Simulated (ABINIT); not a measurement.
# A GW chain in ABINIT: AgBr (F-43m)

Wanted: ground state, empty states, screening and self-energy for AgBr (F-43m).

Main program and level: ABINIT 10.8.3; LDA and many-body steps on it, plane waves.

## 1. Set-up

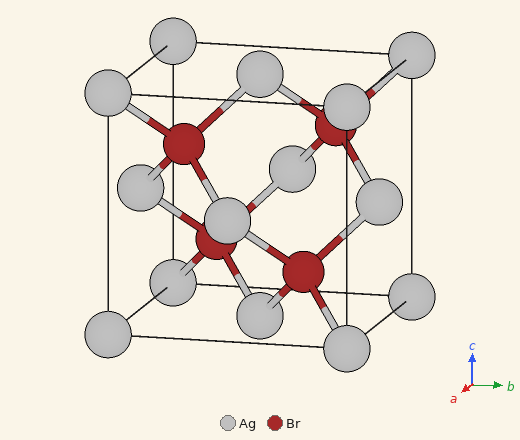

The starting structure, seen slightly off an axis (silver light grey, bromine red). This picture shows the conventional cell, with its axes. Bonds to atoms that aren't drawn are left out. Some periodic images of atoms are drawn too.

The cell and positions are those that the Materials Project relaxed with its own functionals (PBE, PBE+U or r2SCAN), kept fixed. This is not the form that AgBr usually takes at ambient conditions.

## 2. Ground state

This step: ABINIT 10.8.3; DFT, LDA, plane waves, norm-conserving pseudopotentials.

The ground-state density comes first.

run.abi reads:

```
acell 3*1.0 Angstrom
rprim 
  -0.000000000000 3.119896340000 3.119896340000
  3.119896340000 -0.000000000000 3.119896340000
  3.119896340000 3.119896340000 -0.000000000000
ntypat 2
znucl 47 35
natom 2
typat 1 2
xred 
  0.000000000000 0.000000000000 0.000000000000
  0.750000000000 0.750000000000 0.750000000000
pp_dirpath "pseudos"
pseudos "Ag.upf, Br.upf"
ecut 39
ngkpt 6 6 6
nshiftk 1
shiftk 0 0 0
kptopt 1
chksymbreak 0
nband 18
occopt 1
tolvrs 1e-10
nstep 60
prtwf 0
optforces 0
optstress 0
indata_prefix "in"
outdata_prefix "out"
tmpdata_prefix "tmp"
```

Command:

```
$ OMP_NUM_THREADS=1 mpirun -n 4 abinit run.abi > log
```

Numbers of over 12 decimals in the logs are rounded to 6 here.

Output:

```text
.Version 10.8.3 of ABINIT. v10.8.2 released Aug 2026.

 Symmetries : space group F-4 3 m (#216); Bravais cF (face-center cubic)
================================================================================
 Values of the parameters that define the memory need of the present run
     intxc =       0    ionmov =       0      iscf =       7    lmnmax =       6
     lnmax =       6     mgfft =      48  mpssoang =       3    mqgrid =    3001
     natom =       2  nloc_mem =       1    nspden =       1   nspinor =       1
    nsppol =       1      nsym =      24    n1xccc =    2501    ntypat =       2
    occopt =       1   xclevel =       1
-    mband =          18        mffmem =           1         mkmem =           4
       mpw =        4785          nfft =      110592          nkpt =          16
================================================================================
  Rough estimation (10% accuracy) of disk space for files :
================================================================================

--------------------------------------------------------------------------------
------------- Echo of variables that govern the present computation ------------
--------------------------------------------------------------------------------
 -outvars: echo values of preprocessed input variables --------
            acell      1.8897261259E+00  1.8897261259E+00  1.8897261259E+00 Bohr

      chksymbreak           0
             ecut      3.90000000E+01 Hartree
-          fftalg         312

              ixc       -1012
              kpt      0.00000000E+00  0.00000000E+00  0.00000000E+00
                       1.66666667E-01  0.00000000E+00  0.00000000E+00
                       3.33333333E-01  0.00000000E+00  0.00000000E+00
                       5.00000000E-01  0.00000000E+00  0.00000000E+00
                       1.66666667E-01  1.66666667E-01  0.00000000E+00
                       3.33333333E-01  1.66666667E-01  0.00000000E+00
                       5.00000000E-01  1.66666667E-01  0.00000000E+00
                      -3.33333333E-01  1.66666667E-01  0.00000000E+00
                      -1.66666667E-01  1.66666667E-01  0.00000000E+00
   [... 5 further rows ...]
                      -3.33333333E-01  3.33333333E-01  1.66666667E-01
                      -3.33333333E-01  5.00000000E-01  1.66666667E-01
         kptrlatt        6    0    0      0    6    0      0    0    6
          kptrlen      5.00270945E+01
P           mkmem           4
            natom           2
            nband          18
            ngfft          48      48      48
             nkpt          16
            nstep          60
             nsym          24
           ntypat           2
              occ      2.000000  2.000000  2.000000  2.000000  2.000000  2.000000
                       2.000000  2.000000  2.000000  2.000000  2.000000  2.000000
                       2.000000  0.000000  0.000000  0.000000  0.000000  0.000000
        optforces           0
        optstress           0
            prtwf           0
            rprim     -0.0000000000E+00  3.1198963400E+00  3.1198963400E+00
[...]
spgroup         216

           tolvrs      1.00000000E-10

             xred      0.0000000000E+00  0.0000000000E+00  0.0000000000E+00
[...]
znucl       47.00000   35.00000

================================================================================

 chkinp: Checking input parameters for consistency.

================================================================================
== DATASET  1 ==================================================================
-   mpi_nproc: 4, omp_nthreads: 1 (-1 if OMP is not activated)

--- !DatasetInfo
iteration_state: {dtset: 1, }
dimensions: {natom: 2, nkpt: 16, mband: 18, nsppol: 1, nspinor: 1, nspden: 1, mpw: 4785, }
cutoff_energies: {ecut:  39.0, pawecutdg:  -1.0, }
electrons: {nelect:   2.60000000E+01, charge:   0.00000000E+00, occopt:   1.00000000E+00, tsmear:   1.00000000E-02, }

 Real(R)+Recip(G) space primitive vectors, cartesian coordinates (Bohr,Bohr^-1):
 R(1)=  0.0000000  5.8957496  5.8957496  G(1)= -0.0848069  0.0848069  0.0848069
 R(2)=  5.8957496  0.0000000  5.8957496  G(2)=  0.0848069 -0.0848069  0.0848069
 R(3)=  5.8957496  5.8957496  0.0000000  G(3)=  0.0848069  0.0848069 -0.0848069
 Unit cell volume ucvol=  4.0987091E+02 bohr^3
 Angles (23,13,12)=  6.00000000E+01  6.00000000E+01  6.00000000E+01 degrees

 getcut: wavevector=  0.0000  0.0000  0.0000  ngfft=  48  48  48
         ecut(hartree)=     39.000   => boxcut(ratio)=   2.04781

--- Pseudopotential description ------------------------------------------------
- Ag Generated using ONCVPSP code by D. R. Hamann
- 47.00000  19.00000  180309                  znucl, zion, pspdat
12 -1012 2 -1 1484                            pspcod,pspxc,lmax,lloc,mmax
     nproj     2     2     2
  pspatm : epsatm=   27.75151743
         --- l  ekb(1:nproj) -->
[...]
pspatm: atomic psp has been read  and splines computed

- Br Generated using ONCVPSP code by D. R. Hamann
- 35.00000   7.00000  180309                  znucl, zion, pspdat
12 -1012 2 -1 1084                            pspcod,pspxc,lmax,lloc,mmax
     nproj     2     2     2
  pspatm : epsatm=   10.24179696
         --- l  ekb(1:nproj) -->
[...]
2    2.423121    0.400160
 pspatm: atomic psp has been read  and splines computed

   9.87826174E+02                                ecore*ucvol(ha*bohr**3)
--------------------------------------------------------------------------------

_setup2: Arith. and geom. avg. npw (full set) are    4766.199    4766.187

================================================================================

--- !BeginCycle
iteration_state: {dtset: 1, }
solver: {iscf: 7, nstep: 60, nline: 4, wfoptalg: 0, }
tolerances: {tolvrs: 1.00E-10, }

     iter   Etot(hartree)      deltaE(h)  residm     vres2
 ETOT  1  -170.42518666314    -1.704E+02 2.047E-01 1.844E+02
 ETOT  2  -170.75361170703    -3.284E-01 6.020E-02 1.935E+02
 ETOT  3  -170.78140024139    -2.779E-02 2.019E-03 4.472E+00
 ETOT  4  -170.78157657941    -1.763E-04 2.707E-04 2.053E+00
 ETOT  5  -170.78180286942    -2.263E-04 3.300E-04 2.638E-03
 ETOT  6  -170.78180338570    -5.163E-07 6.496E-05 1.886E-04
 ETOT  7  -170.78180339602    -1.032E-08 6.243E-05 2.954E-05
 ETOT  8  -170.78180339788    -1.866E-09 1.167E-05 5.127E-06
 ETOT  9  -170.78180339842    -5.363E-10 1.143E-05 3.099E-09
 ETOT 10  -170.78180339842     2.359E-12 2.122E-06 1.045E-10
 ETOT 11  -170.78180339842    -1.023E-12 2.175E-06 1.472E-11

 At SCF step   11       vres2   =  1.47E-11 < tolvrs=  1.00E-10 =>converged.

--- !ResultsGS
iteration_state: {dtset: 1, }
comment   : Summary of ground state results
lattice_vectors:
- [ -0.0000000,   5.8957496,   5.8957496, ]
- [  5.8957496,  -0.0000000,   5.8957496, ]
- [  5.8957496,   5.8957496,  -0.0000000, ]
lattice_lengths: [   8.33785,    8.33785,    8.33785, ]
lattice_angles: [ 60.000,  60.000,  60.000, ] # degrees, (23, 13, 12)
lattice_volume:   4.0987091E+02
convergence: {deltae: -1.023E-12, res2:  1.472E-11, residm:  2.175E-06, diffor:  0.000E+00, }
etotal    :  -1.70781803E+02
entropy   :   0.00000000E+00
fermie    :   7.87790950E-02
cartesian_stress_tensor: null
pressure_GPa: null
xred      :
- [  0.0000E+00,   0.0000E+00,   0.0000E+00, Ag]
- [  7.5000E-01,   7.5000E-01,   7.5000E-01, Br]
cartesian_forces: null
force_length_stats: {min: null, max: null, mean: null, }

 Integrated electronic density in atomic spheres:
 ------------------------------------------------
 Atom  Sphere_radius  Integrated_density
    1        2.00000         16.34426474
    2        2.00000          4.15785361
================================================================================

 ----iterations are completed or convergence reached----

 Mean square residual over all n,k,spin=   77.446E-10; max=  21.749E-07
 reduced coordinates (array xred) for    2 atoms
       0.000000000000      0.000000000000      0.000000000000
       0.750000000000      0.750000000000      0.750000000000
 rms dE/dt=  0.0000E+00; max dE/dt=  0.0000E+00; dE/dt below (all hartree)
    1       0.000000000000      0.000000000000      0.000000000000
    2       0.000000000000      0.000000000000      0.000000000000

 cartesian coordinates (angstrom) at end:
    1      0.000000     0.000000     0.000000
    2      4.679845     4.679845     4.679845
 length scales=  1.889726125908  1.889726125908  1.889726125908 bohr
              =  1.000000000000  1.000000000000  1.000000000000 angstroms
 prteigrs : about to open file out_EIG
 Fermi (or HOMO) energy (hartree) =   0.07878   Average Vxc (hartree)=  -0.33475
 Eigenvalues (hartree) for nkpt=  16  k points:
 kpt#   1, nband= 18, wtk=  0.00463, kpt=  0.0000  0.0000  0.0000 (reduced coord)
  -3.22026   -1.88226   -1.88226   -1.88226   -0.46262   -0.06772   -0.06772   -0.06772
  -0.01130   -0.01130    0.07878    0.07878    0.07878    0.10765    0.33852    0.33852
   0.33852    0.47651
 prteigrs : prtvol=0 or 1, do not print more k-points.

--- !EnergyTerms
iteration_state     : {dtset: 1, }
comment             : Components of total free energy in Hartree
kinetic             :  5.74931247460643E+01
hartree             :  6.03920773230457E+01
xc                  : -2.81744463024547E+01
Ewald energy        : -8.87549740052056E+01
psp_core            :  2.41009098255622E+00
local_psp           : -1.74039940642558E+02
non_local_psp       : -1.07735499866885E-01
total_energy        : -1.70781803398419E+02
total_energy_eV     : -4.64720961605957E+03
band_energy         : -1.88740926569778E+01

== END DATASET(S) ==============================================================
================================================================================

 -outvars: echo values of variables after computation  --------
           etotal     -1.7078180340E+02
            nband          18
             nkpt          16
          spgroup         216
 [... the other variables as echoed above ...]

 Calculation completed.
```

Wall time 14 s (4 MPI ranks of Arm Neoverse V1, shared host); peak memory 0.35 GiB; 56 s of CPU time.

This step gave:

| Item | Value |
| --- | --- |
| total energy | -4647.2096 eV |
| gap | 0.7856 eV |
| k of the valence top | 0, 0, 0 |
| k of the conduction bottom | 0, 0, 0 |
| least direct gap | 0.7856 eV |

The gap is direct, at Γ.

[end of part 1 of 3]

[Paths, hosts, dates, memory and timing lines, banners, echoed tables and standing remarks are left out of the program output.]

[Logs are printed without paths, hosts, clocks, repeated set-up lines and the standing remarks that a program may print on its own settings, such as how far it seeks lower states.]

[Runs of the session that timed out or met a known fault of the program may be left out.]

[Hosts, paths, dates, database ids (printed as entryN), source tags and the programs' standing remarks are cut or masked in the printed files.]

[G0W0 gaps are taken among the corrected bands and points alone; a level outside them can change the order at an edge.]

[Where the unnamed code stands beside ABINIT at settings called matched, ABINIT's density can come from a denser mesh and the files from another edition; pairs whose starting gaps differed by over 0.03 eV were left out, so agreement reads better than it is.]
